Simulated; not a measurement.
# V_Na in NaCl (Fm-3m), charge −1, part 2 of 2

One charge state (−1) of a vacancy in NaCl (Fm-3m), run in a cell of 54 host atoms with 1 Na taken out.

Plane-wave PAW DFT, PBEsol; relaxation and single points of a defect supercell at fixed charge in a uniform background.

So far: The structure; Relaxation, PBEsol.

**3. Single point**

Level of this step: plane-wave PAW DFT, PBEsol; single point of a charged defect supercell on the structure relaxed with PBEsol; PAW set soft_1.

Defect states can disperse in a cell of this size, so the energy is taken again at a 2×2×2 shifted mesh, on the relaxed structure. This run also reports how far each state near the gap is spread.

The sampling is now a 2×2×2 shifted mesh.

The input, qm1.point/input.yaml:

```yaml
crystal:
  checkpoint: "../qm1.relax.run"
  host: checkpoint
total_charge: -1
basis:
  ecutwfc: 420
  xc_grid: 2
hamiltonian:
  xc: pbesol
  pseudopotentials: { kind: paw, paw: { folder: soft_1 }, xc_functional: pbe }
kpoints:
  mp_grid: { grid: [2, 2, 2], shift: [0.5, 0.5, 0.5] }
scf:
  occupations: { method: fermi_dirac, width: 0.01 }
  max_iter: 60
output:
  forces: true
  eigenvalues: true
  charged_corrections:
    epsilon: 2.56
    static_epsilon: 6.02
    defect_position: [0.666667, 0.666667, 0.333333]
  eigenstates: { localisation: true }
  populations: true
  band_densities: [{ bands: [v1, v1] }, { bands: [c1, c1] }]
  write_density: true
  write_potential: true
  volumetric_format: npy
  elf: true
checkpoint:
  read: "../qm1.relax.run"
  write: "../qm1.point.run"
  compress: false
  write_wavefunctions: false
  write_every: 100000
```

Launch:

```sh
$ dft run input.yaml --threads 4 --pin off --max-ram 15073MiB --backend cpu --events-out ev --progress --plain --runs-dir out
```

Numbers of over 12 decimals in the logs are rounded to 6 here.

Log:

```text
[...]
crystal.checkpoint: the structure is that of <dir>, a `relax` run, at its step 4: its result, under pbesol at a charge of -1 e; 53 atoms read, 0 with a starting moment; crystal.structure_sha256 for this input is
[...]
Crystal: 53 atoms, lattice volume = 1186.628 Å³
Basis set: ecut = 420 eV, 23289 PW (Γ), exchange–correlation on 160×160×160 points (8 copies of the dense FFT grid, shifted against one another)
Bands: 265, of which v1, the nominal top of the filled ones, is band 212 counted from 1 (211 counted from 0)
Symmetry: 1 space group operations
[...]
k-points: 4 of 8 (time reversal used)
[...]
SCF iter   5: F=-67105.817584 eV  HF=-67105.817584 eV  |F-HF|=4.04e-8  |Δ(HF+E_count)|=   2.97e-7  Δρ=2.03e-6  dr2=4.11e-8  ethr=2.36e-11  ⟨swp⟩=20.0  Hψ=9353  notcnv=0
SCF 1 converged in 5 iterations: F = -67105.817584 eV  dr2 = 4.11e-8
[...]
SCF converged after 5 iterations
Free energy (F): -67105.817584 eV
[...]
Internal energy: -67105.817584 eV  (E = F + TS)
E sigma→0 (E₀):  -67105.817584 eV
Fermi energy:    3.695783 eV
[...]
--- Forces (eV/Å), atoms counted from 1 ---
  atom   1  Na    -0.00085275    -0.00124015    -0.00329356
  atom   2  Cl    -0.00323942    -0.00044542     0.00096478
  [... 25 atoms left out ...]
  atom  28  Cl    -0.00090748     0.00167223     0.00557371
  [... 3 atoms left out ...]
  atom  32  Cl     0.00100099     0.00838101     0.00093861
  atom  33  Na    -0.00237574     0.00154080     0.00509766
  atom  34  Cl    -0.00450499    -0.00090971    -0.00202382
  [... 9 atoms left out ...]
  atom  44  Cl     0.00462892     0.00101174     0.00223474
  atom  45  Na     0.00003118    -0.00076126     0.00023208
  atom  46  Cl     0.00080462    -0.00545550    -0.00065800
  atom  47  Na     0.00078871     0.00056463    -0.00034279
  [... 1 atom left out ...]
  atom  49  Na     0.00056385    -0.00162352    -0.00037100
  atom  50  Cl     0.00043660    -0.00002349    -0.00549465
  [... 3 atoms left out ...]
  max |Σ_I F_I| component: 1.17e-5 eV/Å
--- Charged-cell corrections in eV (Makov–Payne, q = -1.000 e, ε = 2.560 of the electrons, 6.020 with the ions) ---
[...]
E_corr1          = +0.767273  (monopole, q²α_M/2εL)
  F Makov-Payne    = n/a  (the rows are of the electrons' constant alone; dft place-levels tells what screens the charge)
[...]
--- Band table (eV) ---
[...]
[... further k-points left out ...]
--- Löwdin populations: 53 sites ---
  site symbol       q [e]
     0     Na      8.3219
     1     Cl      7.6543
  [... 25 atoms left out ...]
    27     Cl      7.6609
  [... 3 atoms left out ...]
    31     Cl      7.6610
    32     Na      8.3142
    33     Cl      7.6609
  [... 9 atoms left out ...]
    43     Cl      7.6609
    44     Na      8.3141
    45     Cl      7.6609
    46     Na      8.3141
  [... 1 atom left out ...]
    48     Na      8.3141
    49     Cl      7.6609
  [... 3 atoms left out ...]
  spilling = 0.002514 (of n_electrons = 424.000000)
--- Band densities, each state counted as filled ---
  window                                       electrons  max residual (eV)  cut levels
  bands: [v1, v1]                               2.000000             1.4e-9           1
  bands: [c1, c1]                               2.000000             3.4e-4           0
```

Run time: 58 s. Hardware: 4 threads of Intel Xeon Platinum 8559C (Emerald Rapids), shared host; peak memory 5.2 GiB; 3.6 min of CPU time.

The column dr2 measures how far the density is from self-consistency, as an energy; F and HF (Harris–Foulkes) agree once it is small.

Under PBEsol at a 2×2×2 shifted mesh the largest force component on this structure is 0.01 eV/Å.

States next to the filling edge at the first k-point, on the run's own zero (eigenstates.tsv). The participation number counts the atoms that a state is spread over, of 53; bands count from 0.

| spin | band | energy (eV) | occupation | participation | largest share on | share |
| --- | --- | --- | --- | --- | --- | --- |
| both | 206 | 0.877 | 2.00 | 14.2 | Cl32 | 0.11 |
| both | 207 | 0.968 | 2.00 | 11.2 | Cl32 | 0.12 |
| both | 208 | 1.081 | 2.00 | 8.2 | Cl34 | 0.18 |
| both | 209 | 1.081 | 2.00 | 8.2 | Cl46 | 0.23 |
| both | 210 | 1.097 | 2.00 | 11.8 | Cl28 | 0.15 |
| both | 211 | 1.097 | 2.00 | 11.7 | Cl44 | 0.17 |
| both | 212 | 6.276 | 0.00 | 52.1 | Na17 | 0.02 |
| both | 213 | 7.515 | 0.00 | 52.3 | Na25 | 0.03 |
| both | 214 | 7.997 | 0.00 | 47.2 | Cl6 | 0.05 |
| both | 215 | 7.998 | 0.00 | 48.4 | Cl40 | 0.03 |
| both | 216 | 7.998 | 0.00 | 47.9 | Cl8 | 0.03 |

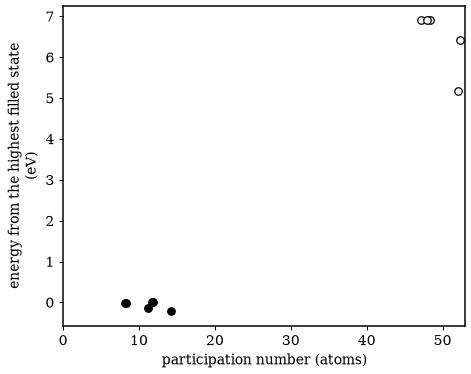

States next to the filling edge at the first k-point: energy against spread. Filled marks are occupied, open marks empty.

Under PBEsol at the first k-point of a 2×2×2 shifted mesh, the highest filled state is spread over 12 of 53 atoms, and the lowest empty one, 5.18 eV above it, is spread over 52 of 53 atoms.

Löwdin populations of the atoms near the centre, and their excess over far atoms of the same element, which can also hold differences between inequivalent host sites (the log counts sites from 0):

| atom | distance from the centre (Å) | electrons | excess |
| --- | --- | --- | --- |
| Cl44 | 2.91 | 7.661 | 0.007 |
| Cl28 | 2.91 | 7.661 | 0.007 |
| Cl32 | 2.92 | 7.661 | 0.007 |
| Cl34 | 2.92 | 7.661 | 0.007 |
| Cl46 | 2.92 | 7.661 | 0.007 |
| Cl50 | 2.93 | 7.661 | 0.007 |
| Na49 | 3.87 | 8.314 | -0.005 |
| Na45 | 3.87 | 8.314 | -0.005 |

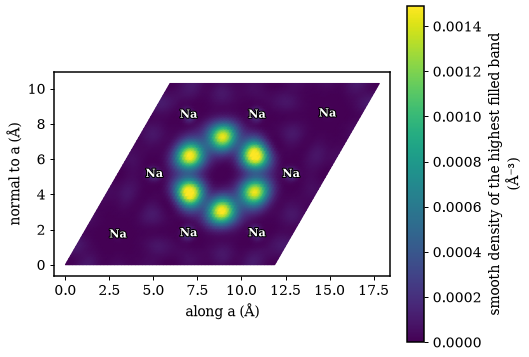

Smooth density of the highest filled band in the ac plane at fractional y = 0.667, through the centre, with atoms of Na within 0.45 Å of it.

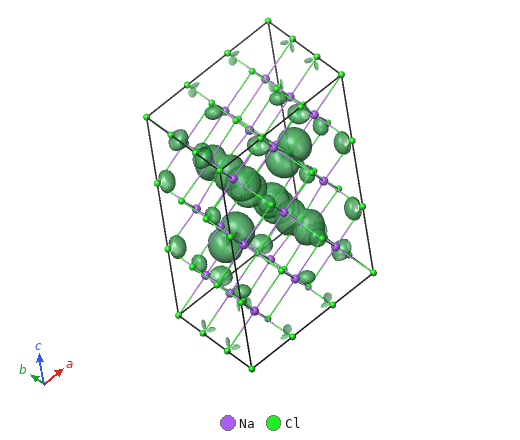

Surface of smooth density of the highest filled band = 0.0066 Å⁻³, which holds about 70 % of the integral of its size. Bonds to atoms that aren't drawn are left out.

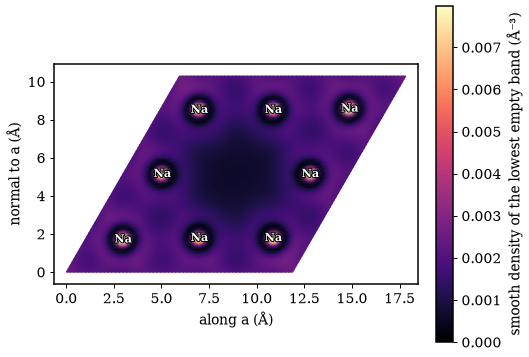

Smooth density of the lowest empty band in the ac plane at fractional y = 0.667, through the centre, with atoms of Na within 0.45 Å of it.

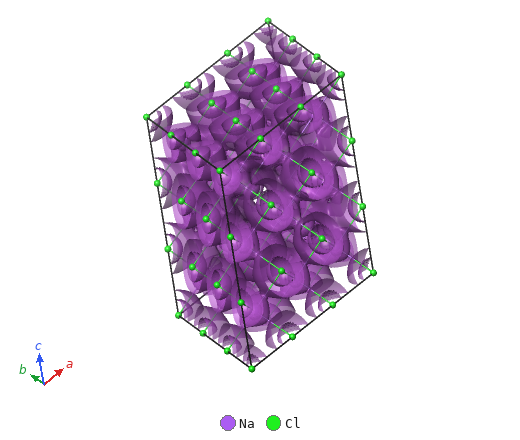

Surface of smooth density of the lowest empty band = 0.0017 Å⁻³, which holds about 70 % of the integral of its size. Bonds to atoms that aren't drawn are left out.

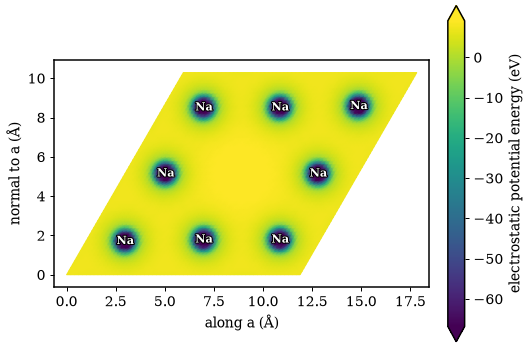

Electrostatic potential energy in the ac plane at fractional y = 0.667, through the centre, with atoms of Na within 0.45 Å of it. With pseudopotentials it is smooth inside the atoms' cores, unlike the true potential.

From the caveats of place-levels on the PBEsol run of this state at a 2×2×2 shifted mesh, each cut to its opening words:

- charge −1: it parts from the run at its places by a charge that spreads by about 3 Å along one vector (1.7 Å or more is wide), by its potential at epsilon 2.56, taken for [...]
- charge −1: its alignment with the host at atomic sites is doubtful: the cell is too small to show whether the defect's potential has decayed: take a larger one

**4. What came out**

```yaml
charge: −1
total_moment: none, the run has no spin polarisation
energy_gained_in_the_first_finished_relaxation_of_this_state_as_set_up: 0.39 eV, from the randomly displaced start
largest_displacement_from_the_ideal_sites: 0.12 Å
atoms_nearest_to_the_centre: Cl 2.91, Cl 2.91, Cl 2.92, Cl 2.92, Cl 2.92, Cl 2.93 Å
highest_filled_state_at_the_first_k_point: spread over 12 of 53 atoms
lowest_empty_state_at_the_first_k_point: 5.18 eV above it, spread over 52 of 53 atoms
```

In words: At charge −1 the cell relaxes by 0.39 eV from its start (a figure that depends in part on that start) in its first finished relaxation; after the last one (PBEsol) atoms stand up to 0.12 Å from the ideal sites; at the first k-point the highest filled state is spread over 12 of 53 atoms and the lowest empty one lies 5.18 eV above it. place-levels (PBEsol) holds charge −1 at 0 μB, and puts (0/−1) at 0.35 eV above the valence top, with a gap of 5.01 eV. The energy fell by 0.395 eV from the randomly displaced start; against the sites as typed, Cl32 ends farthest off, by 0.12 Å, once the mean shift is taken out. Against a neutral run at the same places, place-levels reads the difference in charge as wide (3.04 Å where it is widest against the cell, wide from 1.68 Å); the carrier so read can be that of either run. Keep in mind: PBEsol makes the gap too small and tends to spread out bound carriers.

[Logs are printed without paths, hosts, clocks, repeated set-up lines and the standing remarks that a program may print on its own settings, such as how far it seeks lower states.]

[Hosts, paths, dates, database ids (printed as entryN), source tags and the programs' standing remarks are cut or masked in the printed files.]

[A defect's name tells the site on which it was built; relaxed atoms can leave that site.]

[For some hosts the program warned that the k-mesh of the response run may be too coarse for force constants and the static dielectric constant; such warnings are not shown here.]
